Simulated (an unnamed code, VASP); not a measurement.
**SnSe: VASP beside the unnamed code**

Wanted: the spread between two codes on one cell, functional and k mesh.

Calculated with the unnamed code; plane waves, with VASP 6.6.1 beside it; elastic constants at LDA.

### Step 1. The structure

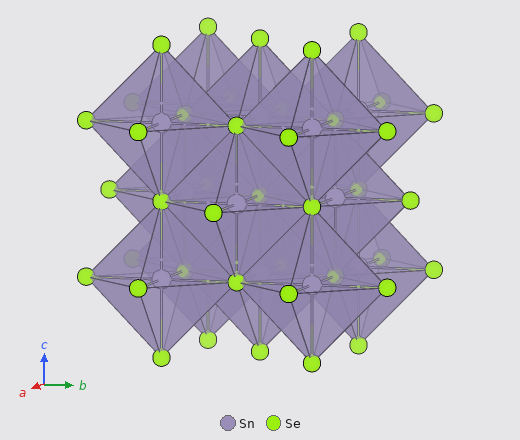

Start, viewed slightly off an axis; tin purple, selenium green. This picture shows the conventional cell, with its axes. Some periodic images of atoms are drawn too.

### Step 2. The unnamed code: elastic constants, LDA

The unnamed code runs on its default PAW (the set named soft_2) files.

Elastic constants are differences of stresses under small strains, so they test the stress and the mesh.

Input file input.yaml:

```yaml
crystal:
  lattice:
    - [0.0, 2.9420910559, 2.9420910559]
    - [2.9420910559, 0.0, 2.9420910559]
    - [2.9420910559, 2.9420910559, 0.0]
  atoms:
    - { symbol: Sn, position: [0.0, 0.0, 0.0] }
    - { symbol: Se, position: [0.5, 0.5, 0.5] }
hamiltonian:
  xc: lda
  pseudopotentials: { kind: paw }
kpoints:
  mp_grid: { grid: [8, 8, 8] }
scf:
  occupations: { method: gaussian, width: 0.03 }
elastic:
  mode: relaxed_ion
  stencil: two_point
output:
  forces: true
  stress: true
```

Run with:

```console
> dft run input.yaml --threads 4 --pin off --max-ram 9216MiB --backend cpu --events-out ev --progress --plain --runs-dir out
```

Numbers of over 12 decimals in the logs are rounded to 6 here.

Log:

```text
Engine: dft, aarch64-unknown-linux-gnu
Pseudopotentials: kind: paw
Pseudopotential: Sn, paw, valence charge 14, recommended cutoff 420 eV (normal), Sn.paw
Pseudopotential: Se, paw, valence charge 16, recommended cutoff 420 eV (normal), Se.paw
Functional definition: SPW92
  exchange = slater_x
  correlation = pw_c
Crystal: 2 atoms, lattice volume = 50.933 Å³
Basis set: ecut = 420 eV, 965 PW (Γ)
Bands: 19, of which v1, the nominal top of the filled ones, is band 15 counted from 1 (14 counted from 0)
Symmetry: 48 space group operations
Space group: Fm-3m (ITA 225), of the structure as read, at distance tolerance 3.7e-5 Å
k-points: 29 of 512
Non-local potential: Sn, projectors of the file, l = 0: 2, l = 1: 2, l = 2: 2, l = 3: 2
Non-local potential: Se, projectors of the file, l = 0: 2, l = 1: 2, l = 2: 3, l = 3: 1
PAW form: soft (Blöchl's): semilocal exchange-correlation on the pseudo side does not see the compensation charge
PAW frozen core: Sn, regenerated for the run's functional, and the local potential with it (the file was generated under x = pbe(κ = 0.804, μ = 0.219515), c = pbe(β = 0.066725))
PAW frozen core: Se, regenerated for the run's functional, and the local potential with it (the file was generated under x = pbe(κ = 0.804, μ = 0.219515), c = pbe(β = 0.066725))
PAW one-centre angular grid: Sn, 590 points (default); XC on 64 Gauss nodes
PAW one-centre angular grid: Se, 590 points (default); XC on 64 Gauss nodes
Initial density: superposition of atomic densities (neutral atoms: chi_scale 0, normalization atom), corrected by the library's trained network
Initial wavefunctions: pseudopotential atomic-orbital guess
Functional: x = slater, c = lda
SCF iter   1: F=—  HF=-11263.664281 eV  |F-HF|=—  |Δ(HF+E_count)|=         —  Δρ=5.38e-3  dr2=7.73e-3  ethr=1.77e-3  ⟨swp⟩=6.0  Hψ=2678  notcnv=0
preconditioner: auto → none  [insulator: Δε(μ)=0.762 eV  Ē_g=17.491 eV  σ=0.030 eV  W_gap=1.00  n_scr=14 (ndim 8)  ℏωp=23.3 eV  f_vac=0.008  D(μ)=0.00/eV (n_scr^D=0)  ε∞_Penn≈2.8]
SCF iter   2: F=—  HF=-11263.659647 eV  |F-HF|=—  |Δ(HF+E_count)|=   4.63e-3  Δρ=2.06e-3  dr2=1.49e-3  ethr=2.58e-5  ⟨swp⟩=2.0  Hψ=1188  notcnv=0
SCF iter   3: F=—  HF=-11263.659134 eV  |F-HF|=—  |Δ(HF+E_count)|=   5.13e-4  Δρ=3.68e-4  dr2=7.45e-5  ethr=4.97e-6  ⟨swp⟩=2.1  Hψ=973  notcnv=0
SCF iter   4: F=—  HF=-11263.659112 eV  |F-HF|=—  |Δ(HF+E_count)|=   2.16e-5  Δρ=5.08e-5  dr2=1.85e-6  ethr=2.48e-7  ⟨swp⟩=2.0  Hψ=978  notcnv=0
SCF iter   5: F=—  HF=-11263.659108 eV  |F-HF|=—  |Δ(HF+E_count)|=   4.76e-6  Δρ=1.90e-5  dr2=6.12e-8  ethr=6.17e-9  ⟨swp⟩=2.0  Hψ=986  notcnv=0
SCF iter   6: F=—  HF=-11263.659108 eV  |F-HF|=—  |Δ(HF+E_count)|=   4.44e-8  Δρ=3.70e-6  dr2=2.82e-9  ethr=2.04e-10  ⟨swp⟩=2.0  Hψ=696  notcnv=0
SCF iter   7: F=—  HF=-11263.659108 eV  |F-HF|=—  |Δ(HF+E_count)|=   1.30e-9  Δρ=7.31e-7  dr2=2.36e-10  ethr=9.39e-12  ⟨swp⟩=2.0  Hψ=986  notcnv=0
SCF iter   8: F=—  HF=-11263.659108 eV  |F-HF|=—  |Δ(HF+E_count)|=  2.62e-10  Δρ=1.31e-7  dr2=7.25e-12  ethr=7.85e-13 (applied; sched 1.00e-12)  ⟨swp⟩=2.0  Hψ=986  notcnv=0
SCF iter   9: F=—  HF=-11263.659108 eV  |F-HF|=—  |Δ(HF+E_count)|=  1.09e-11  Δρ=1.67e-8  dr2=1.08e-13  ethr=2.42e-14 (applied; sched 1.00e-12)  ⟨swp⟩=2.0  Hψ=986  notcnv=0
SCF iter  10: F=-11263.659108 eV  HF=-11263.659108 eV  |F-HF|=0.00e0  |Δ(HF+E_count)|=    0.00e0  Δρ=6.87e-10  dr2=1.58e-16  ethr=1.00e-12  ⟨swp⟩=4.1  Hψ=1957  notcnv=0
SCF 1 converged in 10 iterations: F = -11263.659108 eV  dr2 = 1.58e-16
  greatest PAW one-centre occupation: 1.000 electrons in one spin orbital (limit 2), on the Se atom at site 1 (counted from 0), in its partial waves of l = 2
Crystal: 2 atoms, lattice volume = 50.831 Å³
Symmetry: 16 space group operations
k-points: 59 of 512
Initial density: handed on by an earlier stage of this run
Initial wavefunctions: those handed on with the density
[...]
preconditioner: auto → none  [insulator: Δε(μ)=0.765 eV  Ē_g=17.538 eV  σ=0.030 eV  W_gap=1.00  n_scr=14 (ndim 8)  ℏωp=23.3 eV  f_vac=0.007  D(μ)=0.00/eV (n_scr^D=0)  ε∞_Penn≈2.8]
[...]
SCF 2 converged in 7 iterations: F = -11263.658832 eV  dr2 = 4.90e-14
Crystal: 2 atoms, lattice volume = 51.035 Å³
[...]
preconditioner: auto → none  [insulator: Δε(μ)=0.770 eV  Ē_g=17.522 eV  σ=0.030 eV  W_gap=1.00  n_scr=14 (ndim 8)  ℏωp=23.2 eV  f_vac=0.007  D(μ)=0.00/eV (n_scr^D=0)  ε∞_Penn≈2.8]
[...]
SCF 3 converged in 5 iterations: F = -11263.659173 eV  dr2 = 3.61e-14
Symmetry: 8 space group operations
k-points: 95 of 512
[...]
preconditioner: auto → none  [insulator: Δε(μ)=0.757 eV  Ē_g=17.529 eV  σ=0.030 eV  W_gap=1.00  n_scr=14 (ndim 8)  ℏωp=23.3 eV  f_vac=0.007  D(μ)=0.00/eV (n_scr^D=0)  ε∞_Penn≈2.8]
[...]
SCF iter   4: F=—  HF=-11263.659093 eV  |F-HF|=—  |Δ(HF+E_count)|=   4.70e-9  Δρ=2.26e-7  dr2=1.73e-11  ethr=6.64e-13 (applied; sched 1.00e-12)  ⟨swp⟩=2.5  Hψ=3358  notcnv=0
SCF iter   5: F=—  HF=-11263.659093 eV  |F-HF|=—  |Δ(HF+E_count)|=    0.00e0  Δρ=3.40e-8  dr2=6.07e-13  ethr=5.76e-14 (applied; sched 1.00e-12)  ⟨swp⟩=2.0  Hψ=3230  notcnv=0
SCF iter   6: F=—  HF=-11263.659093 eV  |F-HF|=—  |Δ(HF+E_count)|=    0.00e0  Δρ=1.49e-8  dr2=1.35e-13  ethr=1.00e-12  ⟨swp⟩=4.9  Hψ=6688  notcnv=0
SCF iter   7: F=-11263.659093 eV  HF=-11263.659093 eV  |F-HF|=3.64e-12  |Δ(HF+E_count)|=    0.00e0  Δρ=1.95e-9  dr2=8.51e-16  ethr=1.00e-12  ⟨swp⟩=4.0  Hψ=5623  notcnv=0
SCF 4 converged in 7 iterations: F = -11263.659093 eV  dr2 = 8.51e-16
iter 1 solved again at ethr=1.29e-9 eV; its pass at ethr=3.10e-3 eV (dr2=3.88e-7 eV) is discarded
SCF iter   1: F=—  HF=-11263.659076 eV  |F-HF|=—  |Δ(HF+E_count)|=         —  Δρ=1.93e-4  dr2=3.88e-7  ethr=1.29e-9  ⟨swp⟩=1.5  Hψ=8924  notcnv=0
SCF iter   2: F=—  HF=-11263.659089 eV  |F-HF|=—  |Δ(HF+E_count)|=   1.28e-5  Δρ=9.63e-5  dr2=9.70e-8  ethr=1.29e-9  ⟨swp⟩=1.0  Hψ=1805  notcnv=0
SCF iter   3: F=—  HF=-11263.659093 eV  |F-HF|=—  |Δ(HF+E_count)|=   4.26e-6  Δρ=8.73e-8  dr2=4.94e-12  ethr=3.23e-10  ⟨swp⟩=1.0  Hψ=1805  notcnv=0
SCF iter   4: F=—  HF=-11263.659093 eV  |F-HF|=—  |Δ(HF+E_count)|=  1.46e-11  Δρ=1.50e-8  dr2=8.20e-14  ethr=1.00e-12  ⟨swp⟩=5.5  Hψ=7804  notcnv=0
SCF iter   5: F=-11263.659093 eV  HF=-11263.659093 eV  |F-HF|=1.82e-12  |Δ(HF+E_count)|=  1.82e-12  Δρ=3.95e-9  dr2=3.90e-15  ethr=1.00e-12  ⟨swp⟩=4.0  Hψ=6454  notcnv=0
SCF 5 converged in 5 iterations: F = -11263.659093 eV  dr2 = 3.90e-15
SCF converged after 10 iterations
Free energy (F): -11263.659108 eV
Harris-Foulkes:  -11263.659108 eV  (|F-HF|=0.00e0)
Internal energy: -11263.659108 eV  (E = F + TS)
E sigma→0 (E₀):  -11263.659108 eV
Fermi energy:    10.022047 eV
--- Per-component energies (eV) ---
  E_band       = -460.288812
  E_kinetic    = 306.526728
  E_local      = -3224.892124  (includes V_loc(G=0)·N_el)
  E_nonlocal   = -617.490473
  E_hartree    = 1705.180951
  E_xc         = -484.193806
  E_vxc        = -198.783003  (∫ρ·V_xc dr)
  E_paw        = -5818.360491  (= ΣΔE_a)
  E_vpaw       = -136.011252  (= ΣTr[D̂ρ^β])
  E_aug_tail   = -0.000591  (compensation charges beyond the density's cutoff)
  E_ewald      = -3133.071562
  E_core_change = 2.642261  (= ΣΔE_core)
  E_smearing   = -0.000000  (= −TS)
  E_closure    = 0.000000  (closes the sum)
  Σ components = -11263.659108   (vs F -11263.659108, Δ=0.00e0)
--- Forces (eV/Å), atoms counted from 1 ---
  atom   1  Sn    -0.00000000     0.00000000     0.00000000
  atom   2  Se    -0.00000000     0.00000000     0.00000000
  max |Σ_I F_I| component: 3.73e-30 eV/Å
--- Stress (GPa, compression-positive) ---
        0.268090       0.000000       0.000000
        0.000000       0.268090      -0.000000
        0.000000      -0.000000       0.268090
  P = ⅓ Tr σ = 0.2681 GPa (2.681 kbar)
--- Band table (eV; the first three rows and the last of 29) ---
  k-point 0: bands = [... 11 lower, 4.7667, 7.4085, 7.4085, 7.4085, 14.2460, 14.2460, 14.2460, 15.5776]
  k-point 1: bands = [... 11 lower, 4.0572, 7.4300, 7.4300, 7.9683, 13.2965, 13.4379, 13.4379, 15.5576]
  k-point 2: bands = [... 11 lower, 2.8039, 7.5039, 7.5039, 8.7895, 11.9693, 12.1981, 12.1981, 15.8704]
  k-point 28: bands = [... 11 lower, 2.5585, 4.6482, 4.6482, 8.9791, 11.2359, 14.6136, 14.6136, 17.1941]
--- Elastic constants: 2 strain directions × 2 members + reference (group order 48) ---
  dense FFT box of the reference and of every strained cell: 30×30×30
  strains applied: 11, 23; error gains: componentwise 1.00 (the most a stress slope's error grows in a printed constant), spectral 1.73 (1 for all six strains in a standard setting)
  C = ∂σ_k/∂η_j (tension-positive GPa; Voigt order 11 22 33 23 13 12):
       159.887     12.274     12.274     -0.000     -0.000      0.000
        12.274    159.887     12.274      0.000      0.000      0.000
        12.274     12.274    159.887      0.000      0.000      0.000
         0.000     -0.000     -0.000     19.397      0.000     -0.000
        -0.000      0.000     -0.000     -0.000     19.397      0.000
         0.000     -0.000      0.000     -0.000      0.000     19.397
  reference stress σ⁰ (GPa):     -0.268     -0.268     -0.268      0.000     -0.000     -0.000
  C* (energy form; C + prestress term) asymmetry max|C*_kj − C*_jk| = 5.329e-15 GPa — a small one proves nothing (zero by symmetry where the batch's group is 432, −43m or m−3m); a large one is finite-difference/SCF noise where every solve meets its electron count
  moduli (Voigt/Reuss/Hill, GPa): K = 61.48/61.48/61.48   G = 41.16/27.51/34.33   E = 86.84   ν = 0.265
  mechanically stable: yes (min eigenvalue of sym C = 19.40 GPa)
  strain η (Voigt 11):  stress-route row diagonal C_11 = 159.89 GPa, energy-path curvature d²(F+E_count+ΔE)/dδ²/Ω₀ = 160.45 GPa
         δ    σ_11 (GPa)             F (eV)   n_scf  n_hpsi   n_pw
    -2.000e-3      -0.5917      -11263.6588321       7   20293   1006   relax 0 steps, max|allowed force component| 6.39e-29 eV/Å
     2.000e-3       0.0478      -11263.6591735       5   18195   1012   relax 0 steps, max|allowed force component| 9.86e-30 eV/Å
  strain η (Voigt 23):  stress-route row diagonal C_44 = 19.40 GPa, energy-path curvature d²(F+E_count+ΔE)/dδ²/Ω₀ = 20.16 GPa
         δ    σ_23 (GPa)             F (eV)   n_scf  n_hpsi   n_pw
    -2.000e-3      -0.0388      -11263.6590931       7   35834   1010   relax 0 steps, max|allowed force component| 1.46e-29 eV/Å
     2.000e-3       0.0388      -11263.6590931       5   28736   1010   relax 0 steps, max|allowed force component| 0.00e0 eV/Å
```

Run time: 4.8 s. Hardware: 4 threads of Arm Neoverse V1, shared host; peak memory 0.41 GiB.

The run ends at a pressure of 0.27 GPa.

[end of part 1 of 2]

[Lines on the potential files, build, host, timing and source positions are cut from VASP's logs without a mark.]

[Logs are printed without paths, hosts, clocks, repeated set-up lines and the standing remarks that a program may print on its own settings, such as how far it seeks lower states.]

[Hosts, paths, dates, database ids (printed as entryN), source tags and the programs' standing remarks are cut or masked in the printed files.]
